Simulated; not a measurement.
**Run report: TiAl, single-point calculation**

TiAl (16 atoms in the cell), computed with DFT, PBE, plane waves, PAW, no spin polarisation (unnamed code).

The structure derives from an entry of the Crystallography Open Database. Figures and captions count atoms from 1; the log counts them from 0 in places.

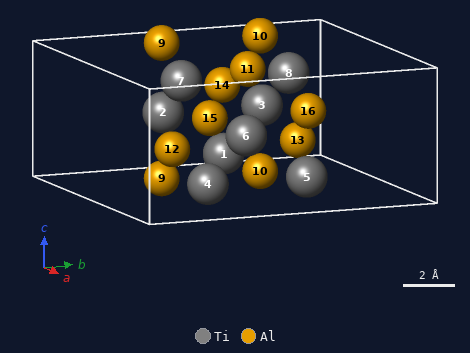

Fig. 1: The input geometry (spheres-only view of the cell of the calculation, with the vacuum cut short, seen slightly off an axis; atoms are numbered from 1 in the order of the input). An atom can appear more than once, as a periodic image.

## Input
```yaml
crystal:
  lattice:
    - [14.2, 0.0, 0.0]
    - [0.0, 13.8, 0.0]
    - [0.0, 0.0, 5.4670485242]
  atoms:
    - { symbol: Ti, position: [0.4181164403, 0.5, 0.2321545193] }
    - { symbol: Ti, position: [0.3388167524, 0.3455022267, 0.5294806816] }
    - { symbol: Ti, position: [0.3388167524, 0.6544977733, 0.5294806816] }
    - { symbol: Ti, position: [0.6611832476, 0.3455022267, 0.137185985] }
    - { symbol: Ti, position: [0.6611832476, 0.6544977733, 0.137185985] }
    - { symbol: Ti, position: [0.5818835597, 0.5, 0.4345121473] }
    - { symbol: Ti, position: [0.5, 0.3323320571, 0.8333333333] }
    - { symbol: Ti, position: [0.5, 0.6676679429, 0.8333333333] }
    - { symbol: Al, position: [0.3264742511, 0.346059034, 0.0372011127] }
    - { symbol: Al, position: [0.3264742511, 0.653940966, 0.0372011127] }
    - { symbol: Al, position: [0.5911320482, 0.5, -0.0693926511] }
    - { symbol: Al, position: [0.5, 0.3040436902, 0.3333333333] }
    - { symbol: Al, position: [0.5, 0.6959563098, 0.3333333333] }
    - { symbol: Al, position: [0.4088679518, 0.5, 0.7360593178] }
    - { symbol: Al, position: [0.6735257489, 0.346059034, 0.629465554] }
    - { symbol: Al, position: [0.6735257489, 0.653940966, 0.629465554] }
basis:
  ecutwfc: "200 eV"
kpoints:
  mp_grid: { grid: [1, 1, 10] }
hamiltonian:
  xc: pbe
  pseudopotentials: { kind: paw, source: jth }
scf:
  occupations: { method: gaussian, width: 0.05 }
output:
  forces: true
  eigenvalues: true
  stress: true
```

Run on 4 threads of Arm Neoverse V2, 24 GiB of memory available, shared host.

Command:
```bash
dft run input.yaml --threads 4 --pin off --max-ram 11264MiB --backend cpu --events-out ev --progress --plain --runs-dir out
```

## Output
```
Warning: basis.ecutwfc = 200 eV is below the records' recommended 1230 eV, and the density's cutoff is lower with it unless basis.ecutrho_ratio is high enough to keep the records' density cutoff: compare with a run at a higher cutoff
Warning: [file] the checks of this Ti dataset prove no rule for summing its radial tables, as where they were carried onto another mesh than they were made on, and Gregory's rule is taken, under which a leading mesh point left out moves its sums only by what lay on the interval it spanned. That does not make them correct, and they differ from Quantum ESPRESSO's on this file; a re-export a fraction of a mesh step off can move them. hamiltonian.pseudopotentials.radial_quadrature: simpson_from_first_knot sums it by `pw.x`'s rule; on a PAW file no value gives `pw.x`'s numbers. What more to know: hamiltonian.pseudopotentials.radial_quadrature, in the input reference
Warning: [file] the checks of this Al dataset prove no rule for summing its radial tables, as where they were carried onto another mesh than they were made on, and Gregory's rule is taken, under which a leading mesh point left out moves its sums only by what lay on the interval it spanned. That does not make them correct, and they differ from Quantum ESPRESSO's on this file; a re-export a fraction of a mesh step off can move them. hamiltonian.pseudopotentials.radial_quadrature: simpson_from_first_knot sums it by `pw.x`'s rule; on a PAW file no value gives `pw.x`'s numbers. What more to know: hamiltonian.pseudopotentials.radial_quadrature, in the input reference
Engine: dft, aarch64-unknown-linux-gnu
Pseudopotentials: kind: paw
Pseudopotential: Ti, paw, valence charge 12, recommended cutoff 1230 eV (normal), Ti.paw
Pseudopotential: Al, paw, valence charge 3, recommended cutoff 570 eV (normal), Al.paw
Functional definition: PBE
  parameter kappa = 0.804
  parameter beta = 0.06672455060314922
  exchange = pbe_x(kappa = kappa, mu = beta*pi^2/3)
  correlation = pbe_c(beta = beta)
Crystal: 16 atoms, lattice volume = 1071.323 Å³
Basis set: ecut = 200 eV, 6863 PW (Γ), exchange–correlation on 144×128×54 points (8 copies of the dense FFT grid, shifted against one another)
Bands: 76, of which v1, the nominal top of the filled ones, is band 60 counted from 1 (59 counted from 0)
Symmetry: 4 space group operations
Space group: P2/m (ITA 10), of the structure as read, at distance tolerance 1.0e-4 Å
k-points: 6 of 10
Non-local potential: Ti, projectors of the file, l = 0: 2, l = 1: 2, l = 2: 2
Non-local potential: Al, projectors of the file, l = 0: 2, l = 1: 2
PAW form: soft (Blöchl's): semilocal exchange-correlation on the pseudo side does not see the compensation charge
PAW one-centre angular grid: Ti, 590 points (default); XC on 64 Gauss nodes
PAW one-centre angular grid: Al, 110 points (default); XC on 64 Gauss nodes
Initial density: superposition of atomic densities (neutral atoms: chi_scale 0, normalization atom)
Initial wavefunctions: pseudopotential atomic-orbital guess
Functional: x = pbe(κ = 0.804, μ = 0.2195149727645171), c = pbe(β = 0.06672455060314922)
SCF iter   1: F=—  HF=-24291.435127 eV  |F-HF|=—  |Δ(HF+E_count)|=         —  Δρ=6.93e-2  dr2=1.16e2  ethr=3.10e-3  ⟨swp⟩=9.7  Hψ=2970  notcnv=0
preconditioner: auto → LDOS  [metal: Δε(μ)=0.025 eV  Ē_g=4.445 eV  σ=0.050 eV  W_gap=0.28  n_scr=130 (ndim 8)  ℏωp=8.5 eV  f_vac=0.550  D(μ)=19.16/eV (n_scr^D=104)  β→1.0]
SCF iter   2: F=—  HF=-24273.770298 eV  |F-HF|=—  |Δ(HF+E_count)|=    1.77e1  Δρ=8.80e-2  dr2=1.44e2  ethr=3.10e-3  ⟨swp⟩=7.5  Hψ=1661  notcnv=0  defer=46
SCF iter   3: F=—  HF=-24266.381073 eV  |F-HF|=—  |Δ(HF+E_count)|=    7.39e0  Δρ=2.28e-2  dr2=1.15e1  ethr=3.10e-3  ⟨swp⟩=5.2  Hψ=1337  notcnv=0  defer=38
SCF iter   4: F=—  HF=-24265.752269 eV  |F-HF|=—  |Δ(HF+E_count)|=   6.29e-1  Δρ=1.30e-2  dr2=3.80e0  ethr=3.10e-3  ⟨swp⟩=3.8  Hψ=702  notcnv=0  defer=36
SCF iter   5: F=—  HF=-24265.417876 eV  |F-HF|=—  |Δ(HF+E_count)|=   3.34e-1  Δρ=3.38e-3  dr2=2.30e-1  ethr=3.10e-3  ⟨swp⟩=3.2  Hψ=615  notcnv=0  defer=36
SCF iter   6: F=—  HF=-24265.417087 eV  |F-HF|=—  |Δ(HF+E_count)|=   7.89e-4  Δρ=8.55e-4  dr2=1.03e-2  ethr=1.92e-4  ⟨swp⟩=4.8  Hψ=767  notcnv=0  defer=36
SCF iter   7: F=—  HF=-24265.420160 eV  |F-HF|=—  |Δ(HF+E_count)|=   3.07e-3  Δρ=3.68e-4  dr2=2.69e-3  ethr=8.57e-6  ⟨swp⟩=2.3  Hψ=613  notcnv=0  defer=35
SCF iter   8: F=—  HF=-24265.420267 eV  |F-HF|=—  |Δ(HF+E_count)|=   1.07e-4  Δρ=9.84e-5  dr2=1.14e-4  ethr=2.24e-6  ⟨swp⟩=2.0  Hψ=529  notcnv=0  defer=35
SCF iter   9: F=—  HF=-24265.420292 eV  |F-HF|=—  |Δ(HF+E_count)|=   2.52e-5  Δρ=3.47e-5  dr2=2.03e-5  ethr=9.49e-8  ⟨swp⟩=4.0  Hψ=983  notcnv=0  defer=35
SCF iter  10: F=—  HF=-24265.409698 eV  |F-HF|=—  |Δ(HF+E_count)|=   1.06e-2  Δρ=2.94e-5  dr2=1.50e-5  ethr=1.69e-8  ⟨swp⟩=3.0  Hψ=837  notcnv=0  defer=35
SCF iter  11: F=—  HF=-24265.409699 eV  |F-HF|=—  |Δ(HF+E_count)|=   3.84e-7  Δρ=1.64e-5  dr2=6.22e-6  ethr=1.25e-8  ⟨swp⟩=1.3  Hψ=479  notcnv=0  defer=35
SCF iter  12: F=—  HF=-24265.409699 eV  |F-HF|=—  |Δ(HF+E_count)|=   3.26e-7  Δρ=6.90e-6  dr2=1.09e-6  ethr=5.18e-9  ⟨swp⟩=1.8  Hψ=438  notcnv=0  defer=35
SCF iter  13: F=-24265.409699 eV  HF=-24265.409699 eV  |F-HF|=2.50e-9  |Δ(HF+E_count)|=   8.89e-9  Δρ=1.09e-6  dr2=1.97e-8  ethr=8.33e-11  ⟨swp⟩=19.3  Hψ=2928  notcnv=0
SCF 1 converged in 13 iterations: F = -24265.409699 eV  dr2 = 1.97e-8
  greatest PAW one-centre occupation: 0.999 electrons in one spin orbital (limit 2), on the Ti atom at site 5 (counted from 0), in its partial waves of l = 1
```

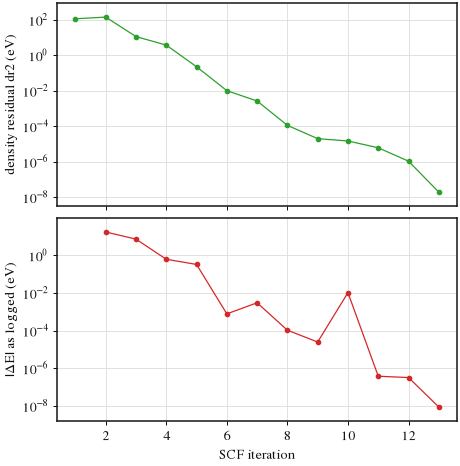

Fig. 2: Convergence of the self-consistent field: density residual dr2 and size of the energy change against the SCF iteration. The residual falls almost steadily, with no more than small rises.

```
SCF converged after 13 iterations
Free energy (F): -24265.409699 eV
Harris-Foulkes:  -24265.409699 eV  (|F-HF|=2.50e-9)
Internal energy: -24265.383124 eV  (E = F + TS)
E sigma→0 (E₀):  -24265.396411 eV
Entropy (-TS):   -0.026575 eV (-1.661 meV/atom)
Fermi energy:    -0.080132 eV
--- Per-component energies (eV) ---
  E_band       = -2700.269357
  E_kinetic    = 1919.492432
  E_local      = -37253.930145  (includes V_loc(G=0)·N_el)
  E_nonlocal   = 1060.420134
  E_hartree    = 16896.931439
  E_xc         = -934.984552
  E_vxc        = -1021.141823  (∫ρ·V_xc dr)
  E_paw        = -12077.399033  (= ΣΔE_a)
  E_vpaw       = -1199.003072  (= ΣTr[D̂ρ^β])
  E_aug_tail   = 0.028093  (compensation charges beyond the density's cutoff)
  E_ewald      = 6124.058506
  E_smearing   = -0.026575  (= −TS)
  E_closure    = -0.000000  (closes the sum)
  Σ components = -24265.409699   (vs F -24265.409699, Δ=0.00e0)
--- Forces (eV/Å), atoms counted from 1 ---
  atom   1  Ti     0.23047221     0.00000000    -0.28174561
  atom   2  Ti    -0.40705456     0.02690951    -0.08165493
  atom   3  Ti    -0.40705456    -0.02690951    -0.08165493
  atom   4  Ti     0.40705456     0.02690951     0.08165493
  atom   5  Ti     0.40705456    -0.02690951     0.08165493
  atom   6  Ti    -0.23047221    -0.00000000     0.28174561
  atom   7  Ti     0.00000000     0.13219227    -0.00000000
  atom   8  Ti     0.00000000    -0.13219227     0.00000000
  atom   9  Al    -0.01795511    -0.02850121    -0.00469388
  atom  10  Al    -0.01795511     0.02850121    -0.00469388
  atom  11  Al     0.03669164    -0.00000000     0.00811185
  atom  12  Al     0.00000000    -0.04640198     0.00000000
  atom  13  Al     0.00000000     0.04640198    -0.00000000
  atom  14  Al    -0.03669164     0.00000000    -0.00811185
  atom  15  Al     0.01795511    -0.02850121     0.00469388
  atom  16  Al     0.01795511     0.02850121     0.00469388
  max |Σ_I F_I| component: 1.39e-17 eV/Å
--- Stress (GPa, compression-positive) ---
        0.709332      -0.000000       0.223035
       -0.000000       0.149124      -0.000000
        0.223035      -0.000000       0.304773
  P = ⅓ Tr σ = 0.3877 GPa (3.877 kbar)
--- Band table (eV; the first three rows and the last of 6) ---
  k-point 0: bands = ["-58.1533", "-58.1525", "-58.1512", "-58.1510", "-57.9565", "-57.9559", "-57.7869", "-57.7125", "-34.3430", "-34.3318", "-34.3243", "-34.3187", "-34.2693", "-34.2582", "-34.2504", "-34.2488", "-34.1390", "-34.1313", "-34.1294", "-34.1145", "-34.0907", "-34.0764", "-34.0704", "-34.0534", "-34.0438", "-33.8446", "-33.7941", "-33.7901", "-33.7856", "-33.7738", "-33.7306", "-33.5752", "-7.8654", "-6.4674", "-6.3071", "-5.2852", "-5.1957", "-4.1925", "-4.0488", "-4.0455", "-2.2377", "-2.1819", "-2.1363", "-1.8545", "-1.8254", "-1.5049", "-1.3997", "-1.1488", "-1.1239", "-1.0004", "-0.9578", "-0.8734", "-0.7113", "-0.6871", "-0.6235", "-0.5229", "-0.4022", "-0.2757", "-0.1705", "-0.1582", "-0.0946", "0.0155", "0.0911", "0.1132", "0.1261", "0.2098", "0.2697", "0.3492", "0.4316", "0.4343", "0.6172", "0.6466", "0.7061", "0.7573", "0.9133", "0.9195"]
  k-point 1: bands = ["-58.1532", "-58.1529", "-58.1514", "-58.1513", "-57.9565", "-57.9562", "-57.7871", "-57.7126", "-34.3465", "-34.3337", "-34.3292", "-34.3162", "-34.2729", "-34.2606", "-34.2513", "-34.2493", "-34.1401", "-34.1374", "-34.1319", "-34.1262", "-34.0919", "-34.0876", "-34.0773", "-34.0522", "-34.0514", "-33.8540", "-33.7967", "-33.7917", "-33.7915", "-33.7773", "-33.7340", "-33.5767", "-7.8168", "-6.4198", "-6.2657", "-5.3041", "-5.1611", "-4.2938", "-4.0498", "-3.9505", "-2.5471", "-2.3656", "-2.1615", "-1.8305", "-1.6932", "-1.5552", "-1.4083", "-1.1975", "-1.1266", "-1.0707", "-0.9872", "-0.9194", "-0.7297", "-0.7121", "-0.6605", "-0.5658", "-0.3725", "-0.3660", "-0.2772", "-0.1373", "-0.0771", "0.0081", "0.0181", "0.0942", "0.0969", "0.2244", "0.2774", "0.3516", "0.4220", "0.4839", "0.5897", "0.7575", "0.7580", "0.8720", "0.8764", "1.0238"]
  k-point 2: bands = ["-58.1531", "-58.1530", "-58.1514", "-58.1514", "-57.9564", "-57.9563", "-57.7871", "-57.7127", "-34.3487", "-34.3393", "-34.3342", "-34.3160", "-34.2739", "-34.2669", "-34.2520", "-34.2518", "-34.1407", "-34.1405", "-34.1291", "-34.1243", "-34.0967", "-34.0906", "-34.0742", "-34.0518", "-34.0478", "-33.8490", "-33.8045", "-33.7899", "-33.7887", "-33.7783", "-33.7366", "-33.5795", "-7.6739", "-6.2780", "-6.1503", "-5.3906", "-5.0690", "-4.4330", "-4.0703", "-3.7776", "-2.8690", "-2.6949", "-2.3643", "-2.0108", "-1.6632", "-1.5546", "-1.5436", "-1.3179", "-1.2209", "-1.0819", "-1.0253", "-1.0013", "-0.8765", "-0.7688", "-0.6836", "-0.6263", "-0.5575", "-0.4744", "-0.4556", "-0.1509", "-0.1020", "0.0224", "0.0655", "0.2034", "0.2309", "0.2499", "0.3086", "0.3977", "0.5364", "0.5910", "0.6503", "0.7415", "0.7911", "0.9718", "0.9986", "1.0536"]
  k-point 5: bands = ["-58.1529", "-58.1528", "-58.1518", "-58.1507", "-57.9565", "-57.9560", "-57.7869", "-57.7124", "-34.3399", "-34.3368", "-34.3347", "-34.3076", "-34.2684", "-34.2679", "-34.2531", "-34.2393", "-34.1398", "-34.1365", "-34.1352", "-34.1250", "-34.0947", "-34.0836", "-34.0775", "-34.0536", "-34.0443", "-33.8485", "-33.8028", "-33.7943", "-33.7739", "-33.7695", "-33.7308", "-33.5711", "-7.0244", "-6.2609", "-5.5481", "-5.5183", "-5.2408", "-4.7061", "-4.0575", "-3.3876", "-3.3370", "-3.1387", "-2.5906", "-2.4960", "-1.9743", "-1.9440", "-1.9423", "-1.6374", "-1.5591", "-1.3863", "-1.2638", "-1.2380", "-1.1535", "-1.0723", "-1.0259", "-0.7519", "-0.5675", "-0.4539", "-0.1462", "0.0410", "0.0705", "0.0914", "0.1424", "0.1545", "0.4086", "0.4567", "0.5510", "0.6182", "0.7208", "0.7696", "0.9582", "1.0303", "1.0377", "1.1180", "1.1881", "1.1971"]
```

## Key numbers

```csv
quantity,value
outcome,converged
electrons treated,120
free energy,−24265.4097 eV
Fermi energy,−0.080 eV
gap on the k-point mesh,none (metallic)
largest force (length of the vector),0.416 eV/Å
wall time,4.4 s (CPU time 17 s)
peak memory,0.95 GiB
```

## Notes

Settings chosen away from the usual ones: hamiltonian.pseudopotentials set to {"kind": "paw", "source": "jth"}; basis.ecutwfc set to 200 eV (from 420). These settings are looser than, or depart from, a standard set-up, so the numbers are not reference values for this system. Notes on the run: the cutoff is below the recommended one.
